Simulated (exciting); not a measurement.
# The Nb L₃ edge of Nb₂O₅ from the Bethe–Salpeter equation

Nb₂O₅ (space group C2/m, No. 12); a = 13.007 Å, b = 3.859 Å, c = 4.019 Å and β = 90.8°. The absorbing Nb atom has six O at 1.80 to 2.21 Å as nearest neighbours. The Nb L₃ edge comes from the Bethe–Salpeter equation on LDA bands in exciting, an all-electron program, with 45 empty bands on 3 × 3 × 3 k-points and a Lorentzian half width of 0.83 eV. One curve leaves out the interaction between the excited electron and the core hole.

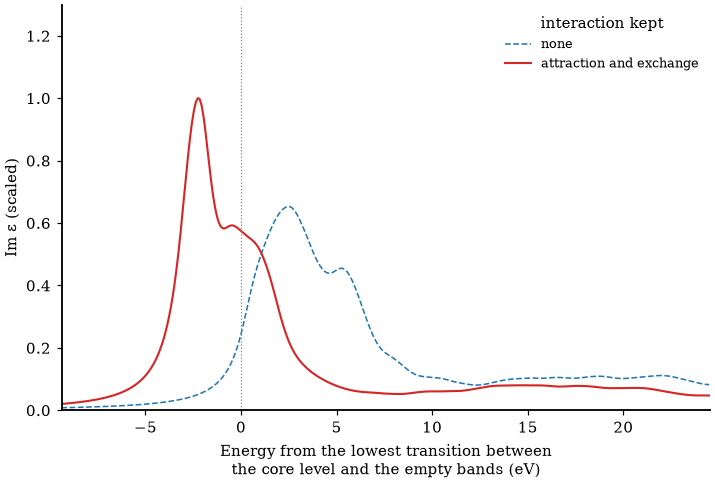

In the range drawn the curve without any interaction is highest at 2.5 eV, the one with the full interaction at −2.2 eV. Of the absorption drawn, the part below 3 eV rises from 35 to 73 %: the attraction between the electron and the hole moves weight down. The maxima at −2.2 and −0.5 eV lie under the onset: there the electron is bound to the core hole. On 27 k-points such energies aren't converged. With 27 k-points the small features at higher energy aren't all real. Absolute edge energies aren't given, since Kohn–Sham levels miss them by far. The run says nothing on whether this crystal structure is the stable one.

Unless a measurement is named, the values are calculated.

Measured cost of this study's runs, whether or not they are used above (exciting, LDA, LAPW, Nb2O5, 7 atoms), on shared hosts:

| run | k-mesh | empty bands | hardware | runs | wall time |
| --- | --- | --- | --- | --- | --- |
| SCF | 4×4×3 | – | 4 MPI ranks of Arm Neoverse V2 | 2 | 4.2 to 4.5 min each |
| core-level BSE | 3×3×3 | 45 | 4 MPI ranks of Arm Neoverse V2 | 1 | 22 min |
| independent-particle core spectrum, from stored matrix elements | 3×3×3 | 45 | 4 threads of Arm Neoverse V2 | 1 | 1.5 s |

Each time is that of one step. Some steps read the files of earlier runs, which need not all be listed here.
